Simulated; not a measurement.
**The first electron to leave Tm⁷⁺**

Tm⁷⁺ stands in [Xe] 4f8. From which sub-shell is an electron easiest to take? Each removal is a run of its own. The parent's configuration is the lowest that an earlier search found at this level.

Method: scalar-relativistic Kohn-Sham, LDA (Slater exchange, Perdew-Wang correlation), spin-polarised, spherical densities, finite nucleus; open shells are filled with parallel spins first. Code: a radial shooting solver on a logarithmic mesh, Libxc functionals.

5 further runs of the same task are left out: 1 that didn't finish, 4 set aside as unsound or not needed.

### 1 Starting point

* element: thulium (Z = 69)
* charge: +7
* electrons: 62
* configuration: [Xe] 4f8
* nuclear rms radius: 5.2256 fm

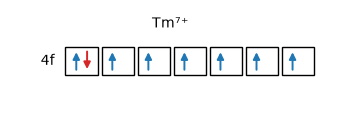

Occupation of the outer shells (arrows by Hund's rule).

In the logs a row gives level, spin channel, occupation and eigenvalue; Etot, Ekin, Encl (electron-nucleus), Eh (Hartree) and Exc are energies, all in hartree; err is the last residual, it the number of iterations.

### 2 The parent, Tm⁷⁺

From an earlier run at this level the parent has E = -13544.196893 hartree and these outer levels (eV):

| level | occupation | energy (eV) |
| --- | --- | --- |
| 4d up | 5 | -308.70 |
| 4d down | 5 | -302.49 |
| 5s up | 1 | -162.70 |
| 5s down | 1 | -160.15 |
| 4f up | 7 | -135.29 |
| 5p up | 3 | -129.52 |
| 4f down | 1 | -129.36 |
| 5p down | 3 | -127.55 |

### 3 Remove 5p: [Kr] 4d10 4f8 5s2 5p5

The run's settings:

```text
Z 69
configuration [Kr] 4d10 4f8 5s2 5p5
relativity scalar-relativistic
functional lda,pw
spin polarised
nucleus finite rms 5.2256 fm
c 137.035999084
```

The program printed:

```text
1s      1   1.0000       -2182.11845123
2s      1   1.0000        -373.09685902
2p      1   3.0000        -330.28436341
3s      1   1.0000         -88.58076928
3p      1   3.0000         -75.61269442
3d      1   5.0000         -59.52965366
4s      1   1.0000         -22.16073128
4p      1   3.0000         -17.84692633
4d      1   5.0000         -12.10874468
4f      1   7.0000          -5.72829830
5s      1   1.0000          -6.68042165
5p      1   3.0000          -5.43382363
1s      2   1.0000       -2182.11395052
2s      2   1.0000        -373.08795941
2p      2   3.0000        -330.27602043
3s      2   1.0000         -88.44729064
3p      2   3.0000         -75.47950942
3d      2   5.0000         -59.42512835
4s      2   1.0000         -21.90982352
4p      2   3.0000         -17.60198244
4d      2   5.0000         -11.87012210
4f      2   1.0000          -5.49466883
5s      2   1.0000          -6.54611154
5p      2   2.0000          -5.31977995
Etot -13539.196872937904
Ekin 14712.134065879092
Encl -32935.142842786874
Eh 4954.615823547536
Exc -270.80391957766085
err 1.7577269011953818e-09
it 15
```

E − E(parent) = 136.06 eV.

### 4 Remove 4f: [Xe] 4f7

The run's settings:

```text
Z 69
configuration [Xe] 4f7
relativity scalar-relativistic
functional lda,pw
spin polarised
nucleus finite rms 5.2256 fm
c 137.035999084
```

The program printed:

```text
1s      1   1.0000       -2182.41955703
2s      1   1.0000        -373.45879564
2p      1   3.0000        -330.63762451
3s      1   1.0000         -89.02072883
3p      1   3.0000         -76.05070291
3d      1   5.0000         -59.96017467
4s      1   1.0000         -22.54134515
4p      1   3.0000         -18.21206483
4d      1   5.0000         -12.45523678
4f      1   7.0000          -6.05072580
5s      1   1.0000          -6.79143855
5p      1   3.0000          -5.51971386
1s      2   1.0000       -2182.41965952
2s      2   1.0000        -373.45120273
2p      2   3.0000        -330.63200323
3s      2   1.0000         -88.86195480
3p      2   3.0000         -75.89271327
3d      2   5.0000         -59.83694304
4s      2   1.0000         -22.24596721
4p      2   3.0000         -17.92507998
4d      2   5.0000         -12.17806628
4f      2   0.0000          -5.78247474
5s      2   1.0000          -6.68018154
5p      2   3.0000          -5.43319679
Etot -13538.932114849955
Ekin 14712.319263757772
Encl -32915.05459265153
Eh 4934.142868307674
Exc -270.3396542638691
err 5.907577941865889e-09
it 14
```

E − E(parent) = 143.26 eV.

### 5 Remove 5s: [Kr] 4d10 4f8 5s1 5p6

Input: that of step 4 with these lines changed.

```diff
@@ -1,3 +1,3 @@
 Z 69
-configuration [Xe] 4f7
+configuration [Kr] 4d10 4f8 5s1 5p6
 relativity scalar-relativistic
```

The program printed:

```text
1s      1   1.0000       -2182.17545209
2s      1   1.0000        -373.15337912
2p      1   3.0000        -330.33946082
3s      1   1.0000         -88.63768222
3p      1   3.0000         -75.66931007
3d      1   5.0000         -59.58641945
4s      1   1.0000         -22.21731572
4p      1   3.0000         -17.90328409
4d      1   5.0000         -12.16456847
4f      1   7.0000          -5.78160109
5s      1   1.0000          -6.71462210
5p      1   3.0000          -5.46193309
1s      2   1.0000       -2182.16894113
2s      2   1.0000        -373.14323601
2p      2   3.0000        -330.33099889
3s      2   1.0000         -88.50274279
3p      2   3.0000         -75.53495889
3d      2   5.0000         -59.48085874
4s      2   1.0000         -21.96388107
4p      2   3.0000         -17.65530094
4d      2   5.0000         -11.92201411
4f      2   1.0000          -5.54324740
5s      2   0.0000          -6.57709015
5p      2   3.0000          -5.34819656
Etot -13537.969305487954
Ekin 14710.459385474313
Encl -32929.12235889182
Eh 4951.421645677701
Exc -270.72797774814705
err 2.5273586745821173e-09
it 15
```

E − E(parent) = 169.46 eV.

### 6 Remove 4d: [Kr] 4d9 4f8 5s2 5p6

The run's settings:

```text
Z 69
configuration [Kr] 4d9 4f8 5s2 5p6
relativity scalar-relativistic
functional lda,pw
spin polarised
nucleus finite rms 5.2256 fm
c 137.035999084
```

The program printed:

```text
1s      1   1.0000       -2182.68517435
2s      1   1.0000        -373.69910751
2p      1   3.0000        -330.88569159
3s      1   1.0000         -89.09650029
3p      1   3.0000         -76.12935136
3d      1   5.0000         -60.06286352
4s      1   1.0000         -22.59381693
4p      1   3.0000         -18.26348529
4d      1   5.0000         -12.50518628
4f      1   7.0000          -6.08428539
5s      1   1.0000          -6.80168868
5p      1   3.0000          -5.52751113
1s      2   1.0000       -2182.68413495
2s      2   1.0000        -373.66854470
2p      2   3.0000        -330.86086763
3s      2   1.0000         -88.94520447
3p      2   3.0000         -75.97781727
3d      2   5.0000         -59.93599823
4s      2   1.0000         -22.28819552
4p      2   3.0000         -17.96638095
4d      2   4.0000         -12.21855126
4f      2   1.0000          -5.81332600
5s      2   1.0000          -6.69517817
5p      2   3.0000          -5.44516008
Etot -13532.54256912826
Ekin 14705.775393260217
Encl -32897.086319356444
Eh 4928.852012904184
Exc -270.08365593621767
err 6.572857466343671e-09
it 14
```

E − E(parent) = 317.13 eV.

### 7 Results

| case | final configuration | Δ-SCF (eV) | −ε of the level emptied (eV) |
| --- | --- | --- | --- |
| remove 5p | [Kr] 4d10 4f8 5s2 5p5 | 136.06 | 127.55 |
| remove 4f | [Xe] 4f7 | 143.26 | 129.36 |
| remove 5s | [Kr] 4d10 4f8 5s1 5p6 | 169.46 | 160.15 |
| remove 4d | [Kr] 4d9 4f8 5s2 5p6 | 317.13 | 302.49 |

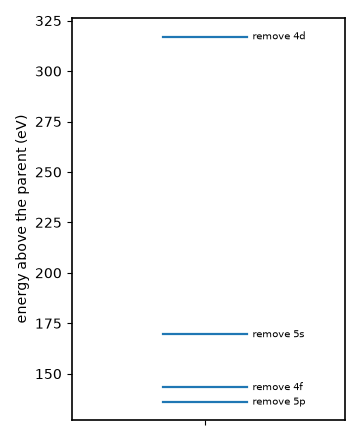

Cost of each removal (blue) and rearrangement (red).

**Reading.** The 5p electron leaves first, at 136.06 eV; the next cheapest, 4f, costs 143.26 eV. 5p is also the highest occupied level of the parent. NIST lists 133 eV (theoretical); its ground configuration differs from the one found lowest here for the parent and the ion. Open shells are spherical and high-spin; term and fine-structure splittings are not resolved. Spin-orbit splitting is averaged out at the scalar-relativistic level.

Time and hardware: 5 timed runs behind this took 0.29 to 0.31 s of wall time each (median 0.3 s), on one thread (processor not recorded).
